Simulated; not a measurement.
# Levels of theory for the phonons of ZrB (Fm-3m), part 2 of 3

Wanted: the same phonon run on ZrB (Fm-3m) at several levels of theory.

DFT PBEsol, scalar-relativistic, plane waves, PAW (the session's first sound run).

So far, highest frequency on the path or at a solved wavevector (cm⁻¹): step 5 (phonons at this level, cutoff 420 eV, task phonons by …) 537.

**6. Relaxation at the next level, cutoff 420 eV, level LDA, PAW**

LDA is the simplest rung. It overbinds, so a smaller cell is to be expected. The cell is relaxed at this level first, starting from the base cell; the level goes from PBEsol, PAW to LDA, PAW.

This step: DFT LDA, scalar-relativistic, plane waves, PAW.

File input.yaml:

```yaml
crystal:
  lattice:
    - [0.0, 2.4311025593, 2.4311025593]
    - [2.4311025593, 0.0, 2.4311025593]
    - [2.4311025593, 2.4311025593, 0.0]
  atoms:
    - { symbol: Zr, position: [0.0, 0.0, 0.0] }
    - { symbol: B, position: [0.5, 0.5, 0.5] }
kpoints:
  mp_grid: { grid: [16, 16, 16] }
hamiltonian:
  xc: lda
scf:
  occupations: { method: methfessel_paxton, width: 0.15 }
output:
  forces: true
  stress: true
  eigenvalues: true
relax:
  adjacent_minimum: "off"
  f_tol: 0.001
  max_steps: 60
  cell: { stress_tol: 0.01 }
```

The run is started by

```bash
$ dft run input.yaml --threads 4 --pin off --max-ram 7168MiB --backend cpu --events-out ev --progress --plain --runs-dir out
```

Numbers of over 12 decimals in the logs are rounded to 6 here.

What it wrote:

```text
[...]
Crystal: 2 atoms, lattice volume = 28.737 Å³
Basis set: ecut = 420 eV, 537 PW (Γ)
Bands: 12, of which v1, the nominal top of the filled ones, is band 8 counted from 1 (7 counted from 0)
Symmetry: 48 space group operations
[...]
k-points: 145 of 4096
[...]
k-point 144: bands = [... 4 lower, 7.2857, 11.5223, 11.5223, 11.6396, 17.1707, 17.1707, 18.5604, 19.7497]
--- Relaxed structure (5 steps of the walk, 4 accepted, 2 SCFs on fresh bases) ---
[...]
cell:  # Å, volume = 28.1802 Å³
    - [0, 2.415302, 2.415302]
    - [2.415302, 0, 2.415302]
    - [2.415302, 2.415302, 0]
  atoms:
    - { symbol: Zr, position: [0, 0, 0] }
    - { symbol: B, position: [0.500000, 0.500000, 0.500000] }
[key lines of the parts left out:]
SCF converged after 7 iterations
Free energy (F): -4228.002877 eV
Fermi energy:    12.551469 eV
P = ⅓ Tr σ = -0.0000 GPa (-0.000 kbar)
```

Elapsed: 2.5 s, on 4 threads of AMD EPYC 9R45, shared host; peak memory 0.44 GiB; 8.3 s of CPU time.

Step by step:

| step | energy less that of the first step (eV) | largest force component (eV/Å) | pressure (GPa) | volume (Å³) |
| --- | --- | --- | --- | --- |
| 1 | 0.0000 | 0.0000 | -3.34 | 28.74 |
| 2 | 0.0003 | 0.0000 | 3.83 | 27.60 |
| 3 | -0.0062 | 0.0000 | -0.10 | 28.20 |
| 4 | -0.0062 | 0.0000 | 0.00 | 28.18 |
| 5* | -0.0059 | 0.0000 | -0.02 | 28.18 |
| 6 | -0.0059 | 0.0000 | 0.00 | 28.18 |
| 7* | -0.0059 | 0.0000 | 0.00 | 28.18 |

Relaxation steps marked * repeat the geometry before them on a plane-wave basis chosen anew for their cell, so energy and pressure can jump there. Relaxation step 2 was tried and not accepted.

Forces are held to the 48 operations that the run works with; a distortion that breaks them can't arise in this run.

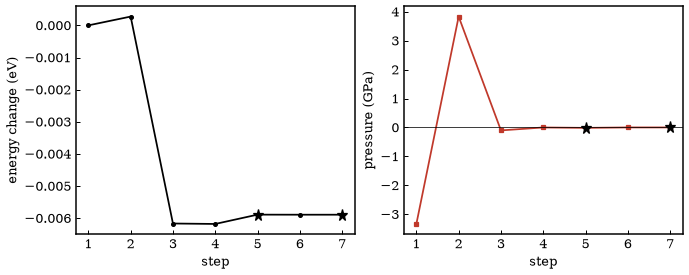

Energy and pressure along the relaxation. Stars mark steps on a basis chosen anew.

| conventional cell, symmetrised | before | after | change |
| --- | --- | --- | --- |
| a (Å) | 4.862 | 4.831 | -0.6 % |
| b (Å) | 4.862 | 4.831 | -0.6 % |
| c (Å) | 4.862 | 4.831 | -0.6 % |
| volume (Å³/atom) | 14.37 | 14.09 | -1.9 % |

Final coordinates:

```xyz
2
Lattice="0.0000 2.4153 2.4153 2.4153 0.0000 2.4153 2.4153 2.4153 0.0000" Properties=species:S:1:pos:R:3 pbc="T T T"
Zr    0.0000    0.0000    0.0000
B     2.4153    2.4153    2.4153
```

This step gave:

* pressure: -3.48e-5 GPa
* volume per atom: 14.09 Å³

The volume is 14.09 Å³/atom, -1.9 % against the base level.

**7. Phonons at this level, cutoff 420 eV, task phonons by linear response (run 2)**

Phonons at this level's own cell.

File input.yaml:

```yaml
crystal:
  lattice:
    - [0.0, 2.4153021406, 2.4153021406]
    - [2.4153021406, 0.0, 2.4153021406]
    - [2.4153021406, 2.4153021406, 0.0]
  atoms:
    - { symbol: Zr, position: [0.0, 0.0, 0.0] }
    - { symbol: B, position: [0.5, 0.5, 0.5] }
kpoints:
  mp_grid: { grid: [16, 16, 16] }
hamiltonian:
  xc: lda
scf:
  occupations: { method: methfessel_paxton, width: 0.15 }
output:
  eigenvalues: true
phonons:
  method: dfpt
  qmesh: [2, 2, 2]
  temperatures: { t_max: 1000, t_step: 50 }
  qpath:
    path:
      - [[0.0, 0.0, 0.0], [0.5, 0.0, 0.5], [0.625, 0.25, 0.625]]
      - [[0.375, 0.375, 0.75], [0.0, 0.0, 0.0], [0.5, 0.5, 0.5], [0.5, 0.25, 0.75], [0.5, 0.0, 0.5]]
    npoints: 10
```

What it wrote:

```text
[...]
Crystal: 2 atoms, lattice volume = 28.180 Å³
Basis set: ecut = 420 eV, 537 PW (Γ), exchange–correlation on 48×48×48 points (8 copies of the dense FFT grid, shifted against one another)
Bands: 12, of which v1, the nominal top of the filled ones, is band 8 counted from 1 (7 counted from 0)
Symmetry: 48 space group operations
k-points: 145 of 4096
[...]
k-point 144: bands = [... 4 lower, 7.2857, 11.5223, 11.5223, 11.6396, 17.1707, 17.1707, 18.5604, 19.7497]
[...]
ASR residual: 7.353e-5 → 0.000e0 eV/Å²; symmetrization residual: 6.369e-7 eV/Å²
  ASR residual per site (eV/Å²): 7.35e-5 2.15e-6
  Γ frequencies (cm⁻¹): 0.00 0.00 0.00 443.45 443.45 443.45
--- Phonons (arbitrary-q DFPT): 3 irreducible q on the 2×2×2 mesh ---
[...]
interpolated dispersion: 62 rows × 6 modes
[...]
[key lines of the parts left out:]
SCF converged after 8 iterations
Free energy (F): -4228.002877 eV
Fermi energy:    12.551469 eV
```

Elapsed: 15 s, on 4 threads; peak memory 1.2 GiB; 54 s of CPU time.

Patterns of degenerate modes are one choice out of their space. The modes at Γ (shares of kinetic energy by element, %):

| mode | frequency (cm⁻¹) | symmetry | Zr % | B % |
| --- | --- | --- | --- | --- |
| 1 | 0.0 | acoustic | 89 | 11 |
| 2 | 0.0 | acoustic | 89 | 11 |
| 3 | 0.0 | acoustic | 89 | 11 |
| 4 | 443.4 | T1u | 11 | 89 |
| 5 | 443.4 | T1u | 11 | 89 |
| 6 | 443.4 | T1u | 11 | 89 |

The highest optical mode at the zone centre (no LO-TO term) is 443.4 cm⁻¹, +2.7 cm⁻¹ against the base run, at a volume -1.9 % from the base. Acoustic zeros apart, the lowest mode solved is real, 157 cm⁻¹.

**8. Relaxation at the next level, cutoff 420 eV, level PBE, PAW**

PBE is the common GGA; it tends to give cells a little large. The cell is relaxed at this level first, starting from the base cell; the level goes from PBEsol, PAW to PBE, PAW.

This step: DFT PBE, scalar-relativistic, plane waves, PAW.

File input.yaml:

```yaml
crystal:
  lattice:
    - [0.0, 2.4311025593, 2.4311025593]
    - [2.4311025593, 0.0, 2.4311025593]
    - [2.4311025593, 2.4311025593, 0.0]
  atoms:
    - { symbol: Zr, position: [0.0, 0.0, 0.0] }
    - { symbol: B, position: [0.5, 0.5, 0.5] }
kpoints:
  mp_grid: { grid: [16, 16, 16] }
hamiltonian:
  xc: pbe
scf:
  occupations: { method: methfessel_paxton, width: 0.15 }
output:
  forces: true
  stress: true
  eigenvalues: true
relax:
  adjacent_minimum: "off"
  f_tol: 0.001
  max_steps: 60
  cell: { stress_tol: 0.01 }
```

What it wrote:

```text
[...]
Crystal: 2 atoms, lattice volume = 28.737 Å³
Basis set: ecut = 420 eV, 537 PW (Γ), exchange–correlation on 48×48×48 points (8 copies of the dense FFT grid, shifted against one another)
Bands: 12, of which v1, the nominal top of the filled ones, is band 8 counted from 1 (7 counted from 0)
Symmetry: 48 space group operations
[...]
k-points: 145 of 4096
[...]
k-point 144: bands = [... 4 lower, 6.8149, 11.0970, 11.0970, 11.2749, 16.6061, 16.6061, 17.8939, 18.9832]
--- Relaxed structure (5 steps of the walk, 5 accepted, 2 SCFs on fresh bases) ---
[...]
cell:  # Å, volume = 29.4850 Å³
    - [0, 2.452019, 2.452019]
    - [2.452019, 0, 2.452019]
    - [2.452019, 2.452019, 0]
  atoms:
    - { symbol: Zr, position: [0, 0, 0] }
    - { symbol: B, position: [0.500000, 0.500000, 0.500000] }
[key lines of the parts left out:]
SCF converged after 5 iterations
Free energy (F): -4340.534469 eV
Fermi energy:    12.159864 eV
P = ⅓ Tr σ = 0.0001 GPa (0.001 kbar)
```

Wall time 2.4 s (4 threads); peak memory 0.45 GiB; 8.2 s of CPU time.

The steps of the relaxation:

| step | energy less that of the first step (eV) | largest force component (eV/Å) | pressure (GPa) | volume (Å³) |
| --- | --- | --- | --- | --- |
| 1 | 0.0000 | 0.0000 | 4.32 | 28.74 |
| 2 | 0.0006 | 0.0000 | -3.93 | 30.25 |
| 3 | -0.0094 | 0.0000 | -0.15 | 29.51 |
| 4 | -0.0094 | 0.0000 | 0.01 | 29.48 |
| 5* | -0.0099 | 0.0000 | 0.02 | 29.48 |
| 6 | -0.0099 | 0.0000 | 0.00 | 29.49 |
| 7* | -0.0099 | 0.0000 | 0.00 | 29.49 |

Relaxation steps marked * repeat the geometry before them on a plane-wave basis chosen anew for their cell, so energy and pressure can jump there.

The run keeps the 48 symmetry operations that it works with, so distortions that break them were not tested.

| conventional cell, symmetrised | before | after | change |
| --- | --- | --- | --- |
| a (Å) | 4.862 | 4.904 | +0.9 % |
| b (Å) | 4.862 | 4.904 | +0.9 % |
| c (Å) | 4.862 | 4.904 | +0.9 % |
| volume (Å³/atom) | 14.37 | 14.74 | +2.6 % |

Final coordinates:

```
Zr B
1.0
     0.00000    2.45202    2.45202
     2.45202    0.00000    2.45202
     2.45202    2.45202    0.00000
Zr B
1 1
Cartesian
  0.0000 0.0000 0.0000
  2.4520 2.4520 2.4520
```

The volume is 14.74 Å³/atom, +2.6 % against the base level.

The cell grew by 2.6 % in volume.

**9. Phonons at this level, cutoff 420 eV, task phonons by linear response (run 3)**

Phonons at this level's own cell.

File input.yaml:

```yaml
crystal:
  lattice:
    - [0.0, 2.4520189441, 2.4520189441]
    - [2.4520189441, 0.0, 2.4520189441]
    - [2.4520189441, 2.4520189441, 0.0]
  atoms:
    - { symbol: Zr, position: [0.0, 0.0, 0.0] }
    - { symbol: B, position: [0.5, 0.5, 0.5] }
kpoints:
  mp_grid: { grid: [16, 16, 16] }
hamiltonian:
  xc: pbe
scf:
  occupations: { method: methfessel_paxton, width: 0.15 }
output:
  eigenvalues: true
phonons:
  method: dfpt
  qmesh: [2, 2, 2]
  temperatures: { t_max: 1000, t_step: 50 }
  qpath:
    path:
      - [[0.0, 0.0, 0.0], [0.5, 0.0, 0.5], [0.625, 0.25, 0.625]]
      - [[0.375, 0.375, 0.75], [0.0, 0.0, 0.0], [0.5, 0.5, 0.5], [0.5, 0.25, 0.75], [0.5, 0.0, 0.5]]
    npoints: 10
```

What it wrote:

```text
[...]
Crystal: 2 atoms, lattice volume = 29.485 Å³
Basis set: ecut = 420 eV, 561 PW (Γ), exchange–correlation on 48×48×48 points (8 copies of the dense FFT grid, shifted against one another)
Bands: 12, of which v1, the nominal top of the filled ones, is band 8 counted from 1 (7 counted from 0)
Symmetry: 48 space group operations
k-points: 145 of 4096
[...]
k-point 144: bands = [... 4 lower, 6.8149, 11.0970, 11.0970, 11.2749, 16.6061, 16.6061, 17.8939, 18.9832]
[...]
ASR residual: 2.901e-5 → 0.000e0 eV/Å²; symmetrization residual: 1.414e-7 eV/Å²
  ASR residual per site (eV/Å²): 2.90e-5 2.06e-6
  Γ frequencies (cm⁻¹): 0.00 0.00 0.00 423.58 423.58 423.58
--- Phonons (arbitrary-q DFPT): 3 irreducible q on the 2×2×2 mesh ---
[...]
interpolated dispersion: 62 rows × 6 modes
[...]
[key lines of the parts left out:]
SCF converged after 8 iterations
Free energy (F): -4340.534469 eV
Fermi energy:    12.159864 eV
```

Wall time 14 s (4 threads); peak memory 1.3 GiB.

The highest optical mode at the zone centre (no LO-TO term) is 423.6 cm⁻¹, -17.2 cm⁻¹ against the base run, at a volume +2.6 % from the base. Acoustic zeros apart, the lowest mode solved is real, 157 cm⁻¹.

**10. Relaxation at the next level, cutoff 420 eV, level RPBE, PAW**

RPBE binds more weakly than PBE, so it marks the soft end of the GGA family. The cell is relaxed at this level first, starting from the base cell; the level goes from PBEsol, PAW to RPBE, PAW.

This step: DFT RPBE, scalar-relativistic, plane waves, PAW.

File input.yaml:

```yaml
crystal:
  lattice:
    - [0.0, 2.4311025593, 2.4311025593]
    - [2.4311025593, 0.0, 2.4311025593]
    - [2.4311025593, 2.4311025593, 0.0]
  atoms:
    - { symbol: Zr, position: [0.0, 0.0, 0.0] }
    - { symbol: B, position: [0.5, 0.5, 0.5] }
kpoints:
  mp_grid: { grid: [16, 16, 16] }
hamiltonian:
  xc: rpbe
scf:
  occupations: { method: methfessel_paxton, width: 0.15 }
output:
  forces: true
  stress: true
  eigenvalues: true
relax:
  adjacent_minimum: "off"
  f_tol: 0.001
  max_steps: 60
  cell: { stress_tol: 0.01 }
```

What it wrote:

```text
[...]
Crystal: 2 atoms, lattice volume = 28.737 Å³
Basis set: ecut = 420 eV, 537 PW (Γ), exchange–correlation on 48×48×48 points (8 copies of the dense FFT grid, shifted against one another)
Bands: 12, of which v1, the nominal top of the filled ones, is band 8 counted from 1 (7 counted from 0)
Symmetry: 48 space group operations
[...]
k-points: 145 of 4096
[...]
k-point 144: bands = [... 4 lower, 6.6442, 10.9424, 10.9424, 11.1403, 16.4004, 16.4004, 17.6429, 18.6974]
--- Relaxed structure (6 steps of the walk, 6 accepted, 2 SCFs on fresh bases) ---
[...]
cell:  # Å, volume = 29.9865 Å³
    - [0, 2.465843, 2.465843]
    - [2.465843, 0, 2.465843]
    - [2.465843, 2.465843, 0]
  atoms:
    - { symbol: Zr, position: [0, 0, 0] }
    - { symbol: B, position: [0.5, 0.5, 0.5] }
[key lines of the parts left out:]
SCF converged after 4 iterations
Free energy (F): -4348.466451 eV
Fermi energy:    12.016184 eV
P = ⅓ Tr σ = 0.0002 GPa (0.002 kbar)
```

Wall time 2.9 s (4 threads); peak memory 0.45 GiB.

Step by step:

| step | energy less that of the first step (eV) | largest force component (eV/Å) | pressure (GPa) | volume (Å³) |
| --- | --- | --- | --- | --- |
| 1 | 0.0000 | 0.0000 | 7.08 | 28.74 |
| 2 | -0.0016 | 0.0000 | -5.83 | 31.24 |
| 3 | -0.0258 | 0.0000 | -0.38 | 30.06 |
| 4 | -0.0259 | 0.0000 | 0.02 | 29.98 |
| 5 | -0.0259 | 0.0000 | 0.00 | 29.98 |
| 6* | -0.0267 | 0.0000 | 0.03 | 29.98 |
| 7 | -0.0267 | 0.0000 | 0.00 | 29.99 |
| 8* | -0.0267 | 0.0000 | 0.00 | 29.99 |

Relaxation steps marked * repeat the geometry before them on a plane-wave basis chosen anew for their cell, so energy and pressure can jump there.

The run keeps the 48 symmetry operations that it works with, so distortions that break them were not tested.

| conventional cell, symmetrised | before | after | change |
| --- | --- | --- | --- |
| a (Å) | 4.862 | 4.932 | +1.4 % |
| b (Å) | 4.862 | 4.932 | +1.4 % |
| c (Å) | 4.862 | 4.932 | +1.4 % |
| volume (Å³/atom) | 14.37 | 14.99 | +4.3 % |

Final coordinates:

```cif
data_structure
_symmetry_space_group_name_H-M 'P 1'
_symmetry_Int_Tables_number 1
_cell_length_a 3.4872
_cell_length_b 3.4872
_cell_length_c 3.4872
_cell_angle_alpha 60.000
_cell_angle_beta 60.000
_cell_angle_gamma 60.000
_cell_volume 29.99
loop_
_atom_site_label
_atom_site_type_symbol
_atom_site_fract_x
_atom_site_fract_y
_atom_site_fract_z
_atom_site_occupancy
Zr1 Zr 0.00000 0.00000 0.00000 1
B2 B 0.50000 0.50000 0.50000 1
```

The volume is 14.99 Å³/atom, +4.3 % against the base level.

The cell grew by 4.3 % in volume.

**11. Phonons at this level, cutoff 420 eV, task phonons by linear response (run 4)**

Phonons at this level's own cell.

File input.yaml:

```yaml
crystal:
  lattice:
    - [0.0, 2.465843179, 2.465843179]
    - [2.465843179, 0.0, 2.465843179]
    - [2.465843179, 2.465843179, 0.0]
  atoms:
    - { symbol: Zr, position: [0.0, 0.0, 0.0] }
    - { symbol: B, position: [0.5, 0.5, 0.5] }
kpoints:
  mp_grid: { grid: [16, 16, 16] }
hamiltonian:
  xc: rpbe
scf:
  occupations: { method: methfessel_paxton, width: 0.15 }
output:
  eigenvalues: true
phonons:
  method: dfpt
  qmesh: [2, 2, 2]
  temperatures: { t_max: 1000, t_step: 50 }
  qpath:
    path:
      - [[0.0, 0.0, 0.0], [0.5, 0.0, 0.5], [0.625, 0.25, 0.625]]
      - [[0.375, 0.375, 0.75], [0.0, 0.0, 0.0], [0.5, 0.5, 0.5], [0.5, 0.25, 0.75], [0.5, 0.0, 0.5]]
    npoints: 10
```

What it wrote:

```text
[...]
Crystal: 2 atoms, lattice volume = 29.987 Å³
Basis set: ecut = 420 eV, 561 PW (Γ), exchange–correlation on 48×48×48 points (8 copies of the dense FFT grid, shifted against one another)
Bands: 12, of which v1, the nominal top of the filled ones, is band 8 counted from 1 (7 counted from 0)
Symmetry: 48 space group operations
k-points: 145 of 4096
[...]
k-point 144: bands = [... 4 lower, 6.6442, 10.9424, 10.9424, 11.1403, 16.4004, 16.4004, 17.6429, 18.6974]
[...]
ASR residual: 1.632e-4 → 0.000e0 eV/Å²; symmetrization residual: 1.169e-6 eV/Å²
  ASR residual per site (eV/Å²): 1.63e-4 2.03e-5
  Γ frequencies (cm⁻¹): 0.00 0.00 0.00 416.34 416.34 416.34
--- Phonons (arbitrary-q DFPT): 3 irreducible q on the 2×2×2 mesh ---
[...]
interpolated dispersion: 62 rows × 6 modes
[...]
[key lines of the parts left out:]
SCF converged after 7 iterations
Free energy (F): -4348.466451 eV
Fermi energy:    12.016184 eV
```

Wall time 15 s (4 threads); peak memory 1.3 GiB; 55 s of CPU time.

Patterns of degenerate modes are one choice out of their space. The modes at Γ (shares of kinetic energy by element, %):

| mode | frequency (cm⁻¹) | symmetry | Zr % | B % |
| --- | --- | --- | --- | --- |
| 1 | 0.0 | acoustic | 89 | 11 |
| 2 | 0.0 | acoustic | 89 | 11 |
| 3 | 0.0 | acoustic | 89 | 11 |
| 4 | 416.3 | T1u | 11 | 89 |
| 5 | 416.3 | T1u | 11 | 89 |
| 6 | 416.3 | T1u | 11 | 89 |

The highest optical mode at the zone centre (no LO-TO term) is 416.3 cm⁻¹, -24.4 cm⁻¹ against the base run, at a volume +4.3 % from the base. Acoustic zeros apart, the lowest mode solved is real, 156 cm⁻¹.

**12. Relaxation at the next level, cutoff 500 eV, level r2SCAN+rVV10, PAW**

The meta-GGA r2SCAN uses the kinetic energy density and often gives cells nearer experiment than a GGA. The rVV10 kernel adds long-range dispersion to the meta-GGA, which matters where layers or molecules are weakly bound. The cell is relaxed at this level first, starting from the base cell; the level goes from PBEsol, PAW to r2SCAN+rVV10, PAW, with a cutoff of 500 eV. More than one thing changes, so a shift can't be laid on one alone.

This step: DFT r2SCAN+rVV10, scalar-relativistic, plane waves, PAW.

File input.yaml:

```yaml
crystal:
  lattice:
    - [0.0, 2.4311025593, 2.4311025593]
    - [2.4311025593, 0.0, 2.4311025593]
    - [2.4311025593, 2.4311025593, 0.0]
  atoms:
    - { symbol: Zr, position: [0.0, 0.0, 0.0] }
    - { symbol: B, position: [0.5, 0.5, 0.5] }
kpoints:
  mp_grid: { grid: [16, 16, 16] }
hamiltonian:
  xc: r2scan
  dispersion: rvv10
scf:
  occupations: { method: methfessel_paxton, width: 0.15 }
output:
  forces: true
  stress: true
  eigenvalues: true
relax:
  adjacent_minimum: "off"
  f_tol: 0.001
  max_steps: 60
  cell: { stress_tol: 0.01 }
```

What it wrote:

```text
[...]
Crystal: 2 atoms, lattice volume = 28.737 Å³
Basis set: ecut = 500 eV, 725 PW (Γ), exchange–correlation on 120×120×120 points (64 copies of the dense FFT grid, shifted against one another)
Bands: 12, of which v1, the nominal top of the filled ones, is band 8 counted from 1 (7 counted from 0)
Symmetry: 48 space group operations
[...]
k-points: 145 of 4096
[...]
k-point 144: bands = [... 4 lower, 6.3304, 11.0156, 11.0156, 11.2204, 16.9385, 16.9385, 18.3184, 19.3995]
--- Relaxed structure (4 steps of the walk, 3 accepted, 1 SCFs on fresh bases) ---
[...]
cell:  # Å, volume = 29.4624 Å³
    - [0, 2.451391, 2.451391]
    - [2.451391, 0, 2.451391]
    - [2.451391, 2.451391, 0]
  atoms:
    - { symbol: Zr, position: [0, 0, 0] }
    - { symbol: B, position: [0.5, 0.5, 0.5] }
[key lines of the parts left out:]
SCF converged after 6 iterations
Free energy (F): -4350.927675 eV
Fermi energy:    12.169929 eV
P = ⅓ Tr σ = 0.0076 GPa (0.076 kbar)
```

Elapsed: 5.1 s, on 4 threads; peak memory 0.61 GiB; 18 s of CPU time.

Relaxation path:

| step | energy less that of the first step (eV) | largest force component (eV/Å) | pressure (GPa) | volume (Å³) |
| --- | --- | --- | --- | --- |
| 1 | 0.0000 | 0.0000 | 4.32 | 28.74 |
| 2 | 0.0015 | 0.0000 | -4.14 | 30.25 |
| 3 | -0.0093 | 0.0000 | 0.06 | 29.45 |
| 4 | -0.0093 | 0.0000 | 0.00 | 29.46 |
| 5* | -0.0096 | 0.0000 | 0.01 | 29.46 |

Relaxation steps marked * repeat the geometry before them on a plane-wave basis chosen anew for their cell, so energy and pressure can jump there. Relaxation step 2 was tried and not accepted.

Forces are held to the 48 operations that the run works with; a distortion that breaks them can't arise in this run.

| conventional cell, symmetrised | before | after | change |
| --- | --- | --- | --- |
| a (Å) | 4.862 | 4.903 | +0.8 % |
| b (Å) | 4.862 | 4.903 | +0.8 % |
| c (Å) | 4.862 | 4.903 | +0.8 % |
| volume (Å³/atom) | 14.37 | 14.73 | +2.5 % |

The relaxed structure:

```xyz
2
Lattice="0.0000 2.4514 2.4514 2.4514 0.0000 2.4514 2.4514 2.4514 0.0000" Properties=species:S:1:pos:R:3 pbc="T T T"
Zr    0.0000    0.0000    0.0000
B     2.4514    2.4514    2.4514
```

The volume is 14.73 Å³/atom, +2.5 % against the base level.

(Continued in part 3 of 3.)

[Logs are printed without paths, hosts, clocks, repeated set-up lines and the standing remarks that a program may print on its own settings, such as how far it seeks lower states.]

[Hosts, paths, dates, database ids (printed as entryN), source tags and the programs' standing remarks are cut or masked in the printed files.]
